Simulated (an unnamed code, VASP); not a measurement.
# GaN: VASP beside the unnamed code, part 2 of 3

Wanted: the spread between two codes on one cell, functional and k mesh.  Valence electrons are named where the data sets of a main pair hold unlike numbers.

VASP 6.6.1 and the unnamed code.

So far: The starting structure; VASP: band structure, HSE06.

The database entry behind the starting cell differs from later determinations by our own check (about 0.3 % short, ideal inner coordinate), so it need not match the best structure at ambient conditions.

### 3. The unnamed code: band structure, HSE06

Level of this step: the unnamed code beside VASP: Kohn-Sham DFT, plane waves, HSE06 (unnamed code).

The unnamed code runs on its default PAW (the set named soft_2) files.

The same cell, functional, mesh and smearing now go to the unnamed code, which takes its cutoff from its data sets.

The input, input.yaml:

```yaml
crystal:
  lattice:
    - [3.18, 0.0, 0.0]
    - [-1.59, 2.753960784, 0.0]
    - [0.0, 0.0, 5.166]
  atoms:
    - { symbol: Ga, position: [0.3333333333, 0.6666666667, 0.0] }
    - { symbol: Ga, position: [0.6666666667, 0.3333333333, 0.5] }
    - { symbol: "N", position: [0.3333333333, 0.6666666667, 0.375] }
    - { symbol: "N", position: [0.6666666667, 0.3333333333, 0.875] }
hamiltonian:
  xc: { exchange: pbe, correlation: pbe, exx: { coeff: 0.25, omega: 0.2 } }
  pseudopotentials: { kind: paw }
kpoints:
  mp_grid: { grid: [5, 5, 3] }
  band_path:
    path:
      - [0.0, 0.0, 0.0]
      - [0.4, 0.0, 0.0]
      - [0.4, 0.2, 0.0]
      - [0.2, 0.2, 0.0]
      - [0.0, 0.0, 0.1]
      - [0.0, 0.0, 0.5]
      - [0.4, 0.0, 0.5]
      - [0.4, 0.2, 0.5]
      - [0.2, 0.2, 0.5]
      - [0.5, 0.0, 0.4]
      - [0.33333, 0.33333, 0.0]
      - [0.33333, 0.33333, 0.5]
    npoints: 1
scf:
  occupations: { method: gaussian, width: 0.02 }
  n_extra_bands: 8
output:
  forces: true
  stress: true
  eigenvalues: true
```

Launch:

```
dft run input.yaml --threads 4 --pin off --max-ram 9216MiB --backend cpu --events-out ev --progress --plain --runs-dir out
```

Numbers of over 12 decimals in the logs are rounded to 6 here.

Log:

```text
Warning: output.stress: scf.convergence.dr2_threshold = 1e-7 eV (the SCF's general default) is looser than the 4e-10 eV advised for a printed stress (1e-10 eV for each atom of the cell: 4). What an SCF threshold leaves in a stress goes as its square root, and in the free energy as the threshold itself, and one threshold admits the most on a small cell: [figures from the program's tests cut] Set scf.convergence.dr2_threshold to 4e-10 eV or tighter. The threshold is an SCF's pass mark: one that does not reach it within its budget of iterations ends unconverged, or closes short of it on a stop that the run arms, and scf.convergence.dr2_threshold's page says what that costs each kind of run
Warning: output.stress: scf.exx.energy_threshold = 1e-6 eV is looser than the 4e-8 eV advised for a stress under a hybrid functional (1e-8 eV for each atom of the cell: 4). Every SCF of the exchange loop can meet its threshold on dr2 while the loop round them stops early: no threshold on dr2 bounds what that leaves in the stress. Set scf.exx.energy_threshold to 4e-8 eV or tighter. The threshold is the loop's pass mark: a loop that does not reach it within its budget of cycles ends unconverged, and scf.exx.energy_threshold's page has the law
scf.n_extra_bands = 8 over 18 filled bands (N_el = 36.0): the run solves 26 bands
Engine: dft, aarch64-unknown-linux-gnu
Pseudopotentials: kind: paw
Pseudopotential: Ga, paw, valence charge 13, recommended cutoff 420 eV (normal), Ga.paw
Pseudopotential: N, paw, valence charge 5, recommended cutoff 420 eV (normal), N.paw
Functional definition: unnamed
  parameter a_1 = 0.25
  parameter omega_1 = 0.2/angstrom
  exchange = pbe_x + (-a_1)*pbe_x_sr(omega_1) + a_1*exact_x_sr(omega_1)
  correlation = pbe_c
Crystal: 4 atoms, lattice volume = 45.242 Å³
Basis set: ecut = 420 eV, 881 PW (Γ), exchange–correlation on 48×48×72 points (8 copies of the dense FFT grid, shifted against one another)
Bands: 26, of which v1, the nominal top of the filled ones, is band 18 counted from 1 (17 counted from 0)
Symmetry: 12 space group operations
Space group: P63mc (ITA 186), of the structure as read, at distance tolerance 3.6e-5 Å
k-points: 10 of 75 (time reversal used)
Non-local potential: Ga, projectors of the file, l = 0: 2, l = 1: 2, l = 2: 3, l = 3: 1
Non-local potential: N, projectors of the file, l = 0: 2, l = 1: 2, l = 2: 1
PAW form: soft (Blöchl's): semilocal exchange-correlation on the pseudo side does not see the compensation charge
PAW frozen core: Ga, regenerated for the run's functional, and the local potential with it (the file was generated under x = pbe(κ = 0.804, μ = 0.219515), c = pbe(β = 0.066725))
PAW frozen core: N, regenerated for the run's functional, and the local potential with it (the file was generated under x = pbe(κ = 0.804, μ = 0.219515), c = pbe(β = 0.066725))
PAW one-centre angular grid: Ga, 590 points (default); XC on 64 Gauss nodes
PAW one-centre angular grid: N, 110 points (default); XC on 64 Gauss nodes
Initial density: superposition of atomic densities (neutral atoms: chi_scale 0, normalization atom), corrected by the library's trained network
Initial wavefunctions: pseudopotential atomic-orbital guess
Functional: x = pbe(κ = 0.804, μ = 0.219515), c = pbe(β = 0.066725), warm-up for x = pbe(κ = 0.804, μ = 0.219515) + 0.25 (exact − pbe) at short range (hse, ω = 0.2 Å⁻¹), c = pbe(β = 0.066725)
SCF iter   1: F=—  HF=-8335.785834 eV  |F-HF|=—  |Δ(HF+E_count)|=         —  Δρ=8.58e-4  dr2=1.22e-4  ethr=1.77e-3  ⟨swp⟩=2.0  Hψ=1649  notcnv=0
preconditioner: auto → none  [insulator: Δε(μ)=1.958 eV  Ē_g=18.876 eV  σ=0.020 eV  W_gap=1.00  n_scr=22 (ndim 8)  ℏωp=33.1 eV  f_vac=0.008  D(μ)=0.00/eV (n_scr^D=0)]
SCF iter   2: F=-8335.786186 eV  HF=-8335.786082 eV  |F-HF|=1.04e-4  |Δ(HF+E_count)|=   2.48e-4  Δρ=4.02e-4  dr2=2.72e-5  ethr=3.40e-7  ⟨swp⟩=4.5  Hψ=780  notcnv=0
SCF 1 stopped early in 2 iterations: F = -8335.786186 eV  dr2 = 2.72e-5
  greatest PAW one-centre occupation: 0.995 electrons in one spin orbital (limit 2), on the Ga atom at site 0 (counted from 0), in its partial waves of l = 2
Initial density: handed on by an earlier stage of this run
Initial wavefunctions: those handed on with the density
Functional: x = pbe(κ = 0.804, μ = 0.219515) + 0.25 (exact − pbe) at short range (hse, ω = 0.2 Å⁻¹), c = pbe(β = 0.066725)
Exchange kernel: α = 0.2500, screened, ω = 0.2000 Å⁻¹, Wigner–Seitz truncation, v(0) = 1107.5795 eV·Å³, q-mesh 5×5×3, nearest image of the exchange supercell L = 15.50 Å, pair-density grid 20×20×30, without the augmentation charges, whose exchange is taken in its separable form by FFT convolution over the k-point mesh (sized by the pseudopotential files, 20×20×36 at the most), smooth part of the exact exchange by density-matrix convolution
Frozen-core exchange: fock
SCF iter   1: F=—  HF=-8336.825218 eV  |F-HF|=—  |Δ(HF+E_count)|=         —  Δρ=1.76e-2  dr2=5.54e-2  ethr=7.56e-7  ⟨swp⟩=6.0  Hψ=1315  notcnv=0
preconditioner: auto → none  [insulator: Δε(μ)=3.211 eV  Ē_g=22.118 eV  σ=0.020 eV  W_gap=1.00  n_scr=22 (ndim 8)  ℏωp=33.1 eV  f_vac=0.008  D(μ)=0.00/eV (n_scr^D=0)]
SCF iter   2: F=—  HF=-8336.798280 eV  |F-HF|=—  |Δ(HF+E_count)|=   2.69e-2  Δρ=4.30e-3  dr2=5.85e-3  ethr=7.56e-7  ⟨swp⟩=4.0  Hψ=959  notcnv=0
SCF iter   3: F=—  HF=-8336.813482 eV  |F-HF|=—  |Δ(HF+E_count)|=   1.52e-2  Δρ=4.35e-3  dr2=3.13e-3  ethr=7.56e-7  ⟨swp⟩=4.0  Hψ=966  notcnv=0
SCF iter   4: F=—  HF=-8336.813028 eV  |F-HF|=—  |Δ(HF+E_count)|=   4.54e-4  Δρ=1.49e-3  dr2=3.50e-4  ethr=7.56e-7  ⟨swp⟩=3.3  Hψ=630  notcnv=0
SCF iter   5: F=—  HF=-8336.813314 eV  |F-HF|=—  |Δ(HF+E_count)|=   2.87e-4  Δρ=4.65e-4  dr2=6.42e-5  ethr=7.56e-7  ⟨swp⟩=3.6  Hψ=517  notcnv=0
SCF iter   6: F=—  HF=-8336.813295 eV  |F-HF|=—  |Δ(HF+E_count)|=   1.86e-5  Δρ=1.61e-4  dr2=1.54e-5  ethr=1.72e-7  ⟨swp⟩=3.0  Hψ=631  notcnv=0
iter 7 solved again at ethr=4.63e-10 eV; its pass at ethr=3.63e-8 eV (dr2=1.67e-7 eV) is discarded
SCF iter   7: F=-8336.813291 eV  HF=-8336.813291 eV  |F-HF|=1.78e-7  |Δ(HF+E_count)|=   4.24e-6  Δρ=2.39e-5  dr2=2.49e-6  ethr=4.63e-10  ⟨swp⟩=3.8  Hψ=1134  notcnv=0
SCF 2 stopped early in 7 iterations: F = -8336.813291 eV  dr2 = 2.49e-6
  Residual-converged pass: ⟨swp⟩=3.0  Hψ=585  notcnv=0  max |occ|·‖R‖ = 6.1e-6 eV (tolerance 6.7e-6 eV)  dr2=2.49e-6  dr2_onsite=1.21e-7  max |Δocc| = 0.0e0
  greatest PAW one-centre occupation: 0.996 electrons in one spin orbital (limit 2), on the Ga atom at site 0 (counted from 0), in its partial waves of l = 2
hybrid outer 1: dexx = +1.746e-2 eV, tail = 5.48e-5 eV
Exchange kernel: α = 0.2500, screened, ω = 0.2000 Å⁻¹, Wigner–Seitz truncation, v(0) = 1107.5795 eV·Å³, q-mesh 5×5×3, nearest image of the exchange supercell L = 15.50 Å, pair-density grid 20×20×30, without the augmentation charges, whose exchange is taken in its separable form by FFT convolution over the k-point mesh (sized by the pseudopotential files, 20×20×36 at the most), smooth part of the exact exchange by density-matrix convolution
Frozen-core exchange: fock
SCF iter   1: F=—  HF=-8336.812749 eV  |F-HF|=—  |Δ(HF+E_count)|=         —  Δρ=5.65e-5  dr2=8.65e-7  ethr=7.62e-7  ⟨swp⟩=4.2  Hψ=610  notcnv=0
preconditioner: auto → none  [insulator: Δε(μ)=3.260 eV  Ē_g=21.948 eV  σ=0.020 eV  W_gap=1.00  n_scr=22 (ndim 8)  ℏωp=33.1 eV  f_vac=0.011  D(μ)=0.00/eV (n_scr^D=0)]
SCF iter   2: F=—  HF=-8336.812751 eV  |F-HF|=—  |Δ(HF+E_count)|=   1.75e-6  Δρ=1.45e-5  dr2=3.87e-8  ethr=2.02e-9  ⟨swp⟩=4.0  Hψ=784  notcnv=0
SCF iter   3: F=—  HF=-8336.812751 eV  |F-HF|=—  |Δ(HF+E_count)|=   2.76e-8  Δρ=6.76e-6  dr2=8.98e-9  ethr=1.02e-10  ⟨swp⟩=4.0  Hψ=716  notcnv=0
SCF iter   4: F=—  HF=-8336.812751 eV  |F-HF|=—  |Δ(HF+E_count)|=   6.79e-9  Δρ=3.76e-6  dr2=2.02e-9  ethr=2.34e-11  ⟨swp⟩=2.4  Hψ=477  notcnv=0
SCF iter   5: F=-8336.812751 eV  HF=-8336.812751 eV  |F-HF|=2.80e-10  |Δ(HF+E_count)|=   1.67e-9  Δρ=1.12e-6  dr2=3.86e-10  ethr=4.09e-12  ⟨swp⟩=3.0  Hψ=471  notcnv=0
SCF 3 converged in 5 iterations: F = -8336.812751 eV  dr2 = 3.86e-10
  Residual-converged pass: ⟨swp⟩=3.0  Hψ=596  notcnv=0  max |occ|·‖R‖ = 5.1e-7 eV (tolerance 6.3e-7 eV)  dr2=4.02e-10  dr2_onsite=2.42e-10  max |Δocc| = 0.0e0
hybrid outer 2: dexx = +6.575e-7 eV, tail = 2.49e-8 eV, Δε = 2.93e-3 eV (about 7.41e-5 eV left of the loop's levels), ΔF = 4.64e-4 eV/Å (tail 1.66e-4)
NSCF: frozen V_eff on 12 k-points
hybrid SCF converged: 2 outer / 12 inner (+2 warm-up), last move |dexx| = 6.57e-7 eV, tail = 2.49e-8 eV
Stability not checked: this state was not tested for a lower state beside it, because the functional holds exact exchange (a hybrid, or Hartree-Fock), whose exchange loop this test does not read (fock_operator; see scf.lower_state_search)
Free energy (F): -8336.812751 eV
Frozen-core exchange: fock
Harris-Foulkes:  -8336.812751 eV  (|F-HF|=2.80e-10)
Internal energy: -8336.812751 eV  (E = F + TS)
E sigma→0 (E₀):  -8336.812751 eV
Fermi energy:    10.638819 eV
--- Per-component energies (eV) ---
  E_band       = -88.064074
  E_kinetic    = 494.411166
  E_local      = -3896.014087  (includes V_loc(G=0)·N_el)
  E_nonlocal   = 949.779875
  E_hartree    = 1801.803869
  E_xc         = -207.043670
  E_vxc        = -214.329794  (∫ρ·V_xc dr)
  E_exx        = -124.668496  (= α·E_x^exact, valence–valence)
  E_paw        = -4171.436973  (= ΣΔE_a)
  E_vpaw       = -776.183180  (= ΣTr[D̂ρ^β])
  E_aug_tail   = 0.000048  (compensation charges beyond the density's cutoff)
  E_ewald      = -3183.826728
  E_core_change = 0.182250  (= ΣΔE_core)
  E_smearing   = -0.000000  (= −TS)
  E_closure    = -0.000005  (closes the sum)
  Σ components = -8336.812751   (vs F -8336.812751, Δ=0.00e0)
--- Forces (eV/Å), atoms counted from 1 ---
  atom   1  Ga     0.00000000     0.00000000    -0.15630871
  atom   2  Ga     0.00000000    -0.00000000    -0.15630871
  atom   3  N      0.00000000     0.00000000     0.15630692
  atom   4  N      0.00000000    -0.00000000     0.15630692
  max |Σ_I F_I| component: 3.57e-6 eV/Å
--- Stress (GPa, compression-positive) ---
        0.487445       0.000000      -0.000000
        0.000000       0.487445       0.000000
       -0.000000       0.000000       2.043141
  P = ⅓ Tr σ = 1.0060 GPa (10.060 kbar)
--- Band table (eV; the first three rows and the last of 10) ---
  k-point 0: bands = [... 14 lower, 7.8603, 8.9528, 9.0087, 9.0087, 12.2689, 14.7698, 20.0518, 20.5385, ... 4 higher]
  k-point 1: bands = [... 14 lower, 8.1353, 8.1353, 8.7094, 8.7094, 13.9928, 14.9197, 19.3638, 19.7457, ... 4 higher]
  k-point 2: bands = [... 14 lower, 6.7223, 7.1211, 8.4931, 8.6488, 14.2142, 16.3865, 18.4148, 19.3499, ... 4 higher]
  k-point 9: bands = [... 14 lower, 4.6519, 5.8639, 6.5991, 7.3317, 15.7359, 17.0107, 18.2223, 18.5002, ... 4 higher]
```

Run time: 23 s. Hardware: 4 threads of Arm Neoverse V2, shared host; peak memory 0.77 GiB.

Reading the cycles: dr2 is the Hartree energy of the density residual (eV), the measure of convergence; HF is the Harris–Foulkes estimate of the energy, which meets the free energy F at convergence.

### 4. Differences

Known differences besides the potentials themselves: exact exchange at q = 0 is treated differently, which shows on coarse meshes; VASP keeps PBE cores, the unnamed code makes them for the functional; the cutoff is 420 eV in the unnamed code and 520 eV in VASP; VASP takes a coarser grid for exact exchange (PRECFOCK = Fast). Total energies have different zeros and are not compared.

The two programs side by side:

```tsv
quantity	unnamed code	VASP	difference
gap over the path points (eV)	3.260	3.277	-0.017
```

Forces (eV/Å; atoms numbered as in POSCAR):

```tsv
atom	unnamed code x, y, z	VASP x, y, z
Ga1	0.000, 0.000, -0.156	0.000, 0.000, -0.153
Ga2	0.000, 0.000, -0.156	0.000, 0.000, -0.153
N3	0.000, 0.000, 0.156	0.000, 0.000, 0.153
N4	0.000, 0.000, 0.156	0.000, 0.000, 0.153
```

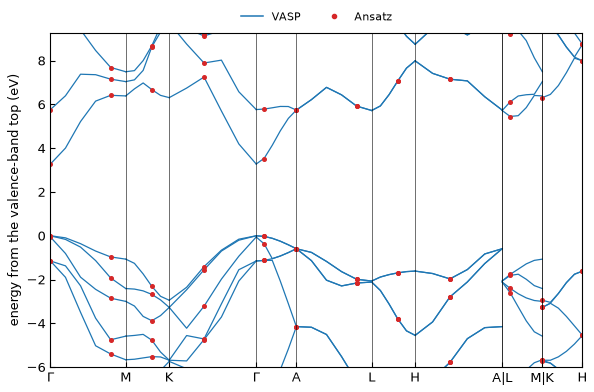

Bands from VASP (lines) and levels from the unnamed code (dots). Dots without a line are higher empty bands that the VASP plot leaves out.

Levels at points of the path, from each program's valence-band top (eV; 4 filled, then empty):

```tsv
k (reciprocal lattice)	unnamed code	VASP
0.000 0.000 0.000	-1.15 -0.06 0.00 0.00 3.26 5.76 11.04	-1.15 -0.06 0.00 0.00 3.28 5.77 11.06
0.400 0.000 0.000	-4.75 -2.85 -1.93 -0.96 6.42 7.15 7.68	-4.75 -2.85 -1.93 -0.97 6.42 7.15 7.69
0.400 0.200 0.000	-4.76 -3.88 -2.67 -2.31 6.67 8.63 8.67	-4.77 -3.88 -2.68 -2.31 6.68 8.63 8.68
0.200 0.200 0.000	-4.71 -3.21 -1.55 -1.41 7.24 7.89 9.12	-4.71 -3.22 -1.56 -1.41 7.25 7.89 9.13
0.000 0.000 0.100	-1.12 -0.37 -0.03 -0.03 3.53 5.78 10.96	-1.12 -0.37 -0.03 -0.03 3.54 5.79 10.97
0.000 0.000 0.500	-0.59 -0.59 -0.59 -0.59 5.73 5.73 10.17	-0.59 -0.59 -0.59 -0.59 5.74 5.74 10.17
0.400 0.000 0.500	-2.16 -2.16 -1.98 -1.98 5.92 5.92 9.52	-2.16 -2.16 -1.99 -1.99 5.92 5.92 9.52
0.400 0.200 0.500	-3.80 -3.80 -1.69 -1.69 7.07 7.07 9.67	-3.80 -3.80 -1.69 -1.69 7.07 7.07 9.67
0.200 0.200 0.500	-2.79 -2.79 -1.97 -1.97 7.15 7.15 9.62	-2.79 -2.79 -1.97 -1.97 7.15 7.15 9.62
0.500 0.000 0.400	-2.60 -2.40 -1.81 -1.76 5.45 6.12 9.22	-2.60 -2.40 -1.81 -1.76 5.45 6.12 9.22
```

The forces differ by 1.9 meV/Å r.m.s., which is 2.2 % of the r.m.s. force of 0.088 eV/Å (both taken over all components). Among the levels compared at these points, filled levels agree within 5 meV and empty ones within 17 meV.

### 5. VASP: band structure, PBE-EpsX with an exact-exchange share of 0.172

The same path points are solved in both programs, so levels can be compared one by one.

The run reads the wave functions of an earlier VASP run, which isn't shown here.

The input, INCAR:

```
SYSTEM = GaN
PREC = Accurate
ENCUT = 520
EDIFF = 1E-06
NELM = 100
ISMEAR = 0
SIGMA = 0.02
LREAL = .FALSE.
ALGO = Normal
LHFCALC = .TRUE.
AEXX = 0.172
GGA = PE
LASPH = .TRUE.
NBANDS = 24
PRECFOCK = Fast
HFRCUT = -1
LORBIT = 11
LWAVE = .FALSE.
LCHARG = .FALSE.
KPAR = 8
```

The input, POSCAR:

```
GaN
1.0
    3.1800000000      0.0000000000      0.0000000000
   -1.5900000000      2.7539607840      0.0000000000
    0.0000000000      0.0000000000      5.1660000000
Ga N
2 2
Direct
    0.3333333333      0.6666666667      0.0000000000
    0.6666666667      0.3333333333      0.5000000000
    0.3333333333      0.6666666667      0.3750000000
    0.6666666667      0.3333333333      0.8750000000
```

The input, KPOINTS:

```
Automatic mesh
0
Gamma
5 5 3
0 0 0
```

The input, KPOINTS_OPT:

```
Line mode
6
Line-mode
Reciprocal
  0.00000000   0.00000000   0.00000000 GAMMA
  0.50000000   0.00000000   0.00000000 M

  0.50000000   0.00000000   0.00000000 M
  0.33333333   0.33333333   0.00000000 K

  0.33333333   0.33333333   0.00000000 K
  0.00000000   0.00000000   0.00000000 GAMMA

  0.00000000   0.00000000   0.00000000 GAMMA
  0.00000000   0.00000000   0.50000000 A

  0.00000000   0.00000000   0.50000000 A
  0.50000000   0.00000000   0.50000000 L

  0.50000000   0.00000000   0.50000000 L
  0.33333333   0.33333333   0.50000000 H

  0.33333333   0.33333333   0.50000000 H
  0.00000000   0.00000000   0.50000000 A

  0.50000000   0.00000000   0.50000000 L
  0.50000000   0.00000000   0.00000000 M

  0.33333333   0.33333333   0.00000000 K
  0.33333333   0.33333333   0.50000000 H
```

The projector-augmented-wave data sets are Ga_d and N (PBE family, release 64).

Launch:

```
mpirun -np 8 vasp_std
```

Log:

```text
[banner, memory and clock lines left out]
running    8 mpi-ranks, on    1 nodes
[...]
[... a notice as in an earlier step ...]

 LDA part: xc-table for (Slater+PW92), standard interpolation
 found WAVECAR, reading the header
 POSCAR, INCAR and KPOINTS ok, starting setup
[...]
HFRCUT set to (new)   9.321890
 reading WAVECAR
 the WAVECAR file was read successfully
 initial charge from wavefunction
 entering main loop
       N       E                     dE             d eps       ncg     rms          rms(c)
DAV:   1    -0.290943237473E+02   -0.29094E+02   -0.55440E-01   704   0.204E+01    0.544E-01
DAV:   2    -0.290928895915E+02    0.14342E-02   -0.65537E-02   744   0.505E+00    0.399E-01
DAV:   3    -0.290915855914E+02    0.13040E-02   -0.79657E-03   800   0.164E+00    0.239E-01
DAV:   4    -0.290914578685E+02    0.12772E-03   -0.16454E-03   696   0.407E-01    0.113E-01
[...]
DAV:   8    -0.290913394529E+02    0.41093E-05   -0.11931E-06   304   0.109E-02    0.124E-02
DAV:   9    -0.290913378433E+02    0.16095E-05   -0.67779E-07   264   0.765E-03    0.733E-03
DAV:  10    -0.290913371649E+02    0.67842E-06   -0.21951E-07   264   0.535E-03
   1 F= -.29091337E+02 E0= -.29091337E+02  d E =-.716667E-13
 Start KPOINTS_OPT (optional k-point list driver)
k-point batch [1-10\54]
       N       E                     dE             ncg
DAV:   1     0.965181546810E+03   -0.85434E+04      528
DAV:   2    -0.190343228612E+04   -0.28686E+04      496
DAV:   3    -0.226123037784E+04   -0.35780E+03      592
DAV:   4    -0.227604010860E+04   -0.14810E+02      640
DAV:   5    -0.227625586769E+04   -0.21576E+00      624
DAV:   6    -0.227626172135E+04   -0.58537E-02      736
DAV:   7    -0.227626181724E+04   -0.95892E-04      608
DAV:   8    -0.227626182053E+04   -0.32843E-05      552
DAV:   9    -0.227626182067E+04   -0.14369E-06      440
[...]
k-point batch [51-54\54]
       N       E                     dE             ncg
DAV:   1     0.898267137327E+04   -0.59206E+04      200
DAV:   2     0.783058885034E+04   -0.11521E+04      208
DAV:   3     0.769597266104E+04   -0.13462E+03      240
DAV:   4     0.769111636894E+04   -0.48563E+01      232
DAV:   5     0.769103178857E+04   -0.84580E-01      256
DAV:   6     0.769102880099E+04   -0.29876E-02      280
DAV:   7     0.769102877074E+04   -0.30256E-04      224
DAV:   8     0.769102877035E+04   -0.38785E-06      160
```

[end of part 2 of 3]

[Lines on the potential files, build, host, timing and source positions are cut from VASP's logs without a mark.]

[Logs are printed without paths, hosts, clocks, repeated set-up lines and the standing remarks that a program may print on its own settings, such as how far it seeks lower states.]

[Hosts, paths, dates, database ids (printed as entryN), source tags and the programs' standing remarks are cut or masked in the printed files.]
